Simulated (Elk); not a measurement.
**TlCrO2: magnetism against a distortion at fixed volume**

How does a distortion at fixed volume change the magnetic state of TlCrO2?

Program: Elk 11.2.3 (patched build). Level of theory: LDA (Perdew-Wang); all-electron APW+lo, Dirac cores, scalar-relativistic bands. Results are calculated unless marked as measured.

The structure was built from a prototype and need not be the compound's stable phase.

### Step 1. The starting structure

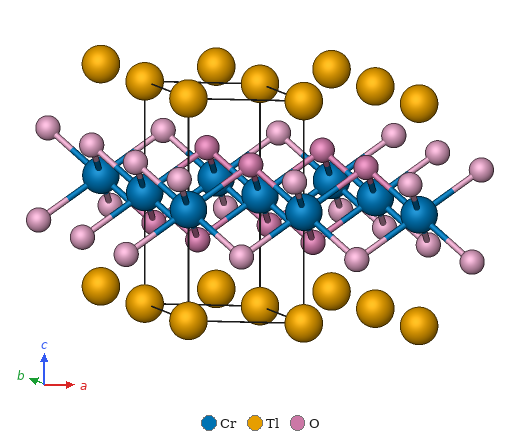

Start, viewed slightly off an axis; chromium blue, thallium orange, oxygen pink. 2×2×1 cells are drawn. Some periodic images of atoms are drawn too.

The cell is a made-up one and need not be a known phase.

The settings of this session are not all sound (see the inputs), so it shows what such settings give, not the properties of the crystal.

### Step 2. Factor 0.92, start ferro +

The series opens at one end, with each start in turn.

Lengths along c scale by the factor and those normal to it by its inverse root. Atoms keep their fractional places. The sphere radii are fixed at values that fit the tightest cell, so that all points share one basis rule.

Moments are seeded by fields in the spheres (the last three columns under atoms), set against the wanted direction and reduced each loop.

The input, elk.in:

```
! muffin-tin radii typed in the species files (bohr): O 1.8, Tl 2.8, Cr 2.4
tasks
  0

xctype
  3

rgkmax
  7.0

nempty
  12

swidth
  0.003

reducebf
  0.6

epsengy
  1e-05

maxscl
  100

lmaxi
  3

lmaxapw
  10

lmaxo
  8

spinpol
  .true.

sppath
  './'

avec
  7.11356555746 0.00000000000 0.00000000000
  -3.55678179364 6.16052853638 0.00000000000
  0.00000000000 0.00000000000 12.14090332620

atoms
  3
  'Cr.in'
  1
  0.0000000000 0.0000000000 0.5000000000   0.000000 0.000000 -0.225000
  'Tl.in'
  1
  0.0000000000 0.0000000000 0.0000000000   0.000000 0.000000 0.000000
  'O.in'
  2
  0.6666666700 0.3333333300 0.6833026200   0.000000 0.000000 0.000000
  0.3333333300 0.6666666700 0.3166973800   0.000000 0.000000 0.000000

ngridk
  4 4 2
```

The run is started by

```
$ OMP_NUM_THREADS=2 elk
```

Numbers of over 12 decimals in the logs are rounded to 6 here.

The log of the run:

```text
┌─────────────────────────┐
│ Elk code version 11.2.3 │
└─────────────────────────┘

All units are atomic (Hartree, Bohr, etc.)

┌─────────────────────────────────────────────────┐
│ Ground-state run starting from atomic densities │
└─────────────────────────────────────────────────┘

Lattice vectors :
   7.113565557       0.000000000       0.000000000
  -3.556781794       6.160528536       0.000000000
   0.000000000       0.000000000       12.14090333

Species : 1 (Cr)
 parameters loaded from : Cr.in
 name : chromium
 nuclear charge    :   -24.00000000
 electronic charge :    24.00000000
 atomic mass :    94783.09202
 muffin-tin radius :    2.400000000
 number of radial points in muffin-tin :    497
 inner part over the whole radius :   0.9857795597E-02
 number on inner part of muffin-tin    :    350
 approximate nuclear radius :   0.6987106690E-04
 number of mesh points to nuclear radius :    165
 atomic positions (lattice), magnetic fields (Cartesian) :
  1 :   0.00000000  0.00000000  0.00000000    0.00000000  0.00000000 -0.22500000

Species : 2 (Tl)
 parameters loaded from : Tl.in
 name : thallium
 nuclear charge    :   -81.00000000
 electronic charge :    81.00000000
 atomic mass :    372567.9643
 muffin-tin radius :    2.800000000
 number of radial points in muffin-tin :    697
 inner part over the whole radius :   0.9778417117E-02
 number on inner part of muffin-tin    :    500
 approximate nuclear radius :   0.1043008296E-03
 number of mesh points to nuclear radius :    263
 atomic positions (lattice), magnetic fields (Cartesian) :
  1 :   0.00000000  0.00000000  0.50000000    0.00000000  0.00000000  0.00000000

Species : 3 (O)
 parameters loaded from : O.in
 name : oxygen
 nuclear charge    :   -8.000000000
 electronic charge :    8.000000000
 atomic mass :    29165.12205
 muffin-tin radius :    1.800000000
 number of radial points in muffin-tin :    297
 inner part over the whole radius :   0.9713390765E-02
 number on inner part of muffin-tin    :    204
 approximate nuclear radius :   0.5115538663E-04
 number of mesh points to nuclear radius :     87
 atomic positions (lattice), magnetic fields (Cartesian) :
  1 :  -0.33333333  0.33333333  0.18330262    0.00000000  0.00000000  0.00000000
  2 :   0.33333333 -0.33333333 -0.18330262    0.00000000  0.00000000  0.00000000

Total number of atoms per unit cell :    4
Total muffin-tin volume :    198.7162073
 ratio of muffin-tin to unit cell volume :   0.3734882787

Spin treatment :
 spin-polarised
 global magnetic field (Cartesian) :    0.000000000       0.000000000       0.000000000
 collinear magnetisation in z-direction

Number of Bravais lattice symmetries :    4
Number of crystal symmetries         :    2
Crystal has inversion symmetry
Real symmetric eigensolver will be used

k-point grid :      4     4     2
k-point offset :    0.000000000       0.000000000       0.000000000
k-point set is reduced with full crystal symmetry group
Total number of k-points :       20

Muffin-tin radius times maximum |G+k| :    7.000000000
 using average radius
Maximum |G+k| for APW functions       :    3.181818182
Maximum (1/2)|G+k|²                   :    5.061983471
Maximum |G| for potential and density :    12.00000000
Constant for pseudocharge density :    8
 order of it for each species :   15  15  15
 order of it for pair densities of each species (exact exchange by exxq0 0: 17) :   12  15   5
Radial integration step length :    1

G-vector grid sizes :     28    28    48
Number of G-vectors :    15533

Maximum angular momentum used for
 APW functions            :   10
 outer part of muffin-tin :    8
 inner part of muffin-tin :    3

Number of empty states         :     48
Total number of valence states :    142
Total number of core states    :     76

Third-order local-orbitals added for an l without core states : T
Total number of local-orbitals :     56

Exchange-correlation functional :      3     0     0
 Perdew-Wang/Ceperley-Alder, Phys. Rev. B 45, 13244 (1992)
 gradient requirement :    0
 local density approximation (LDA)

Smearing type :    3
 Fermi-Dirac
Smearing width :   0.3000000000E-02
Effective electronic temperature (K) :    947.3250744

Mixing type :    3
 Broyden mixing, J. Phys. A: Math. Gen. 17, L317 (1984)

Kohn-Sham potential initialised from atomic data

┌──────────────────────────────┐
│ Self-consistent loop started │
└──────────────────────────────┘

┌─────────────────┐
│ Loop number : 1 │
└─────────────────┘

Energies :
 Fermi                       :     0.63049064907748E-01
 sum of occupied eigenvalues :     -13223.134448609
 electron kinetic            :      24694.377558289
 core electron kinetic       :      24336.887689400
 Coulomb                     :     -45736.264703435
 Coulomb potential           :     -37354.299850832
 nuclear-nuclear             :     -1505.8260927929
 electron-nuclear            :     -51131.529049555
 Hartree                     :      6901.0904389126
 Madelung                    :     -27059.114778019
 xc potential                :     -563.13413317390
 xc effective B-field        :    -0.74961392986539E-01
 external B-field            :      0.000000
 exchange                    :     -421.36008220264
 correlation                 :     -11.610828066446
 electron entropic           :    -0.34955378702855E-02
 total energy                :     -21474.861550953
 (external B-field energy excluded from total)

Density of states at Fermi energy :    115.6585008
 (states/Hartree/unit cell)

Estimated indirect band gap :   0.3082850083E-02
 from k-point 19 to k-point 11
Estimated direct band gap   :   0.7430938746E-02
 at k-point 2

Charges :
 core                        :    76.00000000
 valence                     :    45.00000000
 interstitial                :    4.662529716
 muffin-tins (core leakage)
  species : 1 (Cr)
   atom 1                    :    20.34015138     ( -0.3576939575E-05)
  species : 2 (Tl)
   atom 1                    :    79.40664466     (  0.3140143918E-04)
  species : 3 (O)
   atom 1                    :    8.295337120     ( -0.4514631382E-05)
   atom 2                    :    8.295337120     ( -0.4514631382E-05)
 total in muffin-tins        :    116.3374703
 total calculated charge     :    121.0001323
 total charge                :    121.0000000
 error                       :   0.1323493527E-03

Moments :
 interstitial                :   0.2907782848
 muffin-tins
  species : 1 (Cr)
   atom 1                    :    1.877442404
  species : 2 (Tl)
   atom 1                    :   0.2728598120E-01
  species : 3 (O)
   atom 1                    :   0.4676579958E-02
   atom 2                    :   0.4676579958E-02
 total in muffin-tins        :    1.914081546
 total moment                :    2.204859830

[... earlier loops left out ...]

┌──────────────────┐
│ Loop number : 23 │
└──────────────────┘

Energies :
 Fermi                       :     0.64902289295106E-01
 sum of occupied eigenvalues :     -13219.844537717
 electron kinetic            :      24703.354277933
 core electron kinetic       :      24338.438698803
 Coulomb                     :     -45745.909018340
 Coulomb potential           :     -37348.183942204
 nuclear-nuclear             :     -1505.8260927929
 electron-nuclear            :     -51157.089410798
 Hartree                     :      6917.0064852506
 Madelung                    :     -27071.817047238
 xc potential                :     -574.80850172791
 xc effective B-field        :    -0.206372
 external B-field            :      0.000000
 exchange                    :     -421.75510967530
 correlation                 :     -11.603053535753
 electron entropic           :    -0.56360224764736E-03
 total energy                :     -21475.913467221
 (external B-field energy excluded from total)

Density of states at Fermi energy :    16.10551058
 (states/Hartree/unit cell)

Estimated indirect band gap :   0.1206550694E-01
 from k-point 7 to k-point 13
Estimated direct band gap   :   0.1450612479E-01
 at k-point 11

Charges :
 core                        :    76.00000000
 valence                     :    45.00000000
 interstitial                :    4.721931075
 muffin-tins (core leakage)
  species : 1 (Cr)
   atom 1                    :    22.14159607     ( -0.3576939996E-05)
  species : 2 (Tl)
   atom 1                    :    79.39945339     (  0.2958260372E-04)
  species : 3 (O)
   atom 1                    :    7.368509732     ( -0.4514528235E-05)
   atom 2                    :    7.368509732     ( -0.4514528235E-05)
 total in muffin-tins        :    116.2780689
 total calculated charge     :    121.0001582
 total charge                :    121.0000000
 error                       :   0.1582284524E-03

Moments :
 interstitial                :   0.2339011706
 muffin-tins
  species : 1 (Cr)
   atom 1                    :    3.312771399
  species : 2 (Tl)
   atom 1                    :  -0.2039590760E-02
  species : 3 (O)
   atom 1                    :  -0.2718105688
   atom 2                    :  -0.2718105688
 total in muffin-tins        :    2.767110671
 total moment                :    3.001011842

┌──────────────────────────────┐
│ Self-consistent loop stopped │
└──────────────────────────────┘

Wrote STATE.OUT
```

The job ended after 2.5 min (2 threads of Arm Neoverse V1, shared host; peak memory 0.24 GiB; 5 min of CPU time).

Spin moment in the muffin-tin sphere by atom:

| atom | spin moment in the muffin-tin sphere (μB) |
| --- | --- |
| Cr1 | 3.31 |
| Tl2 | 0.00 |
| O3 | -0.27 |
| O4 | -0.27 |

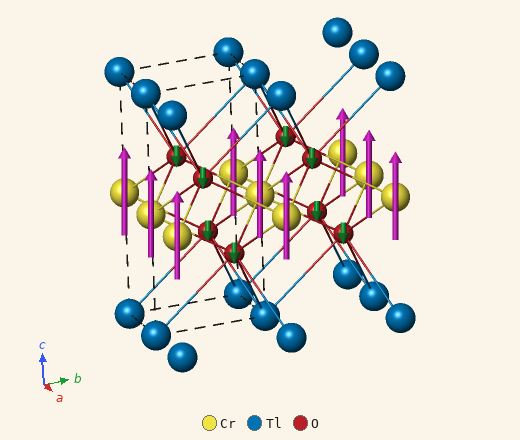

Spin moment in the muffin-tin sphere as arrows, the longest 3.31 μB. Up and down stand for the sign. Arrows give size and sign along the axis of quantisation, drawn up and down the page. Each arrow also spans its atom, so small moments look longer than they are. The two directions have two colours. Bonds to atoms that aren't drawn are left out. 2×2×1 cells are drawn. Some periodic images of atoms are drawn too.

Read from the output:

| Property | Result |
| --- | --- |
| density of states at the Fermi level | 0.5919 states/eV/cell |
| moment between the spheres | 0.2339 μB |
| magnetization | 3.001 μB |
| final state | ferromagnetic |

After 23 cycles the largest moment stands at 3.31 μB.

### Step 3. Factor 0.92, start no spin polarisation

Edit elk.in of step 2 so:

```diff
@@ -16,5 +16,2 @@
 
-reducebf
-  0.6
-
 epsengy
@@ -34,5 +31,2 @@
 
-spinpol
-  .true.
-
 sppath
@@ -49,3 +43,3 @@
   1
-  0.0000000000 0.0000000000 0.5000000000   0.000000 0.000000 -0.225000
+  0.0000000000 0.0000000000 0.5000000000   0.000000 0.000000 0.000000
   'Tl.in'
```

The run is started by

```
$ OMP_NUM_THREADS=2 elk
```

The log of the run:

```text
┌─────────────────────────┐
│ Elk code version 11.2.3 │
└─────────────────────────┘

All units are atomic (Hartree, Bohr, etc.)

┌─────────────────────────────────────────────────┐
│ Ground-state run starting from atomic densities │
└─────────────────────────────────────────────────┘

Lattice vectors :
   7.113565557       0.000000000       0.000000000
  -3.556781794       6.160528536       0.000000000
   0.000000000       0.000000000       12.14090333

Species : 1 (Cr)
 muffin-tin radius :    2.400000000
[...]
species : 1 (Cr)
   atom 1                    :    22.12120626     ( -0.3576940651E-05)
  species : 2 (Tl)
   atom 1                    :    79.40030539     (  0.2956929200E-04)
  species : 3 (O)
   atom 1                    :    7.356643972     ( -0.4514545018E-05)
   atom 2                    :    7.356643972     ( -0.4514545018E-05)
 total in muffin-tins        :    116.2347996
 total calculated charge     :    121.0001518
 total charge                :    121.0000000
 error                       :   0.1517908132E-03

┌──────────────────────────────┐
│ Self-consistent loop stopped │
└──────────────────────────────┘

Wrote STATE.OUT

[key lines of the parts left out:]
total energy                :     -21475.850949380
```

Wall time 27 s (2 threads); peak memory 0.12 GiB.

This step gave:

- density of states at the Fermi level: 12.65 states/eV/cell
- final state: non-magnetic (no spin polarisation)

It lies 1701 meV a seeded atom over the parallel start.

### Step 4. Factor 1.08, start ferro +

The other end of the series.

Edit elk.in of step 3 so:

```diff
@@ -16,2 +16,5 @@
 
+reducebf
+  0.6
+
 epsengy
@@ -31,2 +34,5 @@
 
+spinpol
+  .true.
+
 sppath
@@ -35,5 +41,5 @@
 avec
-  7.11356555746 0.00000000000 0.00000000000
-  -3.55678179364 6.16052853638 0.00000000000
-  0.00000000000 0.00000000000 12.14090332620
+  6.56552371222 0.00000000000 0.00000000000
+  -3.28276094692 5.68591037206 0.00000000000
+  0.00000000000 0.00000000000 14.25236477423
 
@@ -43,3 +49,3 @@
   1
-  0.0000000000 0.0000000000 0.5000000000   0.000000 0.000000 0.000000
+  0.0000000000 0.0000000000 0.5000000000   0.000000 0.000000 -0.225000
   'Tl.in'
```

The run is started by

```
$ OMP_NUM_THREADS=2 elk
```

The log of the run:

```text
┌─────────────────────────┐
│ Elk code version 11.2.3 │
└─────────────────────────┘

All units are atomic (Hartree, Bohr, etc.)

┌─────────────────────────────────────────────────┐
│ Ground-state run starting from atomic densities │
└─────────────────────────────────────────────────┘

Lattice vectors :
   6.565523712       0.000000000       0.000000000
  -3.282760947       5.685910372       0.000000000
   0.000000000       0.000000000       14.25236477

Species : 1 (Cr)
 muffin-tin radius :    2.400000000
[...]
total charge                :    121.0000000
 error                       :   0.1434343889E-03

Moments :
 interstitial                :   0.2223128854
 muffin-tins
  species : 1 (Cr)
   atom 1                    :    3.200428205
  species : 2 (Tl)
   atom 1                    :   0.1410745520E-01
  species : 3 (O)
   atom 1                    :  -0.2372595884
   atom 2                    :  -0.2372595884
 total in muffin-tins        :    2.740016484
 total moment                :    2.962329369

┌──────────────────────────────┐
│ Self-consistent loop stopped │
└──────────────────────────────┘

Wrote STATE.OUT

[key lines of the parts left out:]
total energy                :     -21475.918843636
```

It took 2.5 min on 2 threads; peak memory 0.24 GiB.

Read from the output:

* density of states at the Fermi level: 1.363 states/eV/cell
* moment between the spheres: 0.2223 μB
* magnetization: 2.962 μB
* final state: ferromagnetic
* largest moment: 3.200 μB

After 22 cycles the largest moment stands at 3.20 μB.

### Step 5. All points

The largest sphere moment, ferro + by c at fixed volume:

| c at fixed volume (factor) | largest sphere moment, ferro + (μB) |
| --- | --- |
| 0.9200 | 3.31 |
| 0.9600 | 3.28 |
| 1.0000 | 3.25 |
| 1.0400 | 3.23 |
| 1.0800 | 3.20 |

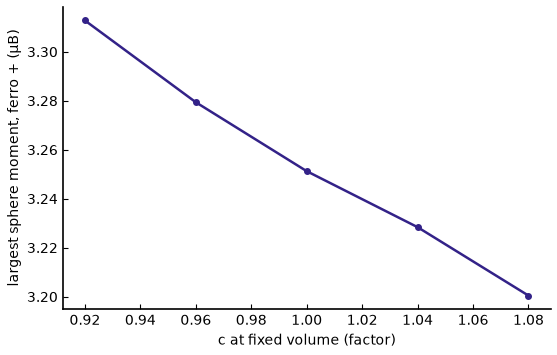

Largest sphere moment, ferro +, plotted against c at fixed volume.

The energy less that of the parallel start, no spin polarisation by c at fixed volume:

| c at fixed volume (factor) | energy less that of the parallel start, no spin polarisation (meV a seeded atom) |
| --- | --- |
| 0.9200 | 1701 |
| 0.9600 | 1694 |
| 1.0000 | 1644 |
| 1.0400 | 1566 |
| 1.0800 | 1467 |

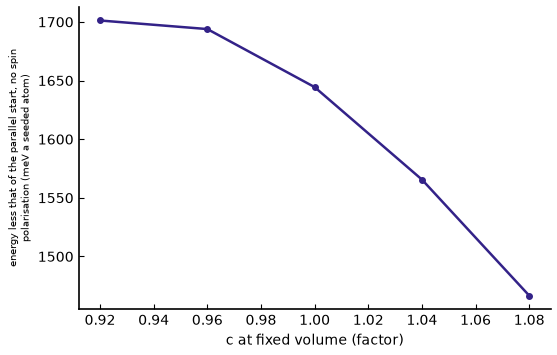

Energy less that of the parallel start, no spin polarisation against c at fixed volume.

### Step 6. Summary of results

- moment, parallel start: 3.20 to 3.31 μB
- states met from spin-polarised starts: ferromagnetic

What this shows: The moment of the parallel start goes from 3.31 μB at 0.92 to 3.20 μB at 1.08. The spinless run goes from 1701 to 1467 meV a seeded atom against the parallel start.

[Logs and program files are shortened in this print: banners, set-up blocks, solver, clock and traceback lines can be left out without a mark of their own.]

[Logs are printed without paths, hosts, clocks, repeated set-up lines and the standing remarks that a program may print on its own settings, such as how far it seeks lower states.]

[Hosts, paths, dates, database ids (printed as entryN), source tags and the programs' standing remarks are cut or masked in the printed files.]

[Where a cell is said to come from a database of computed structures, the database is the Materials Project.]
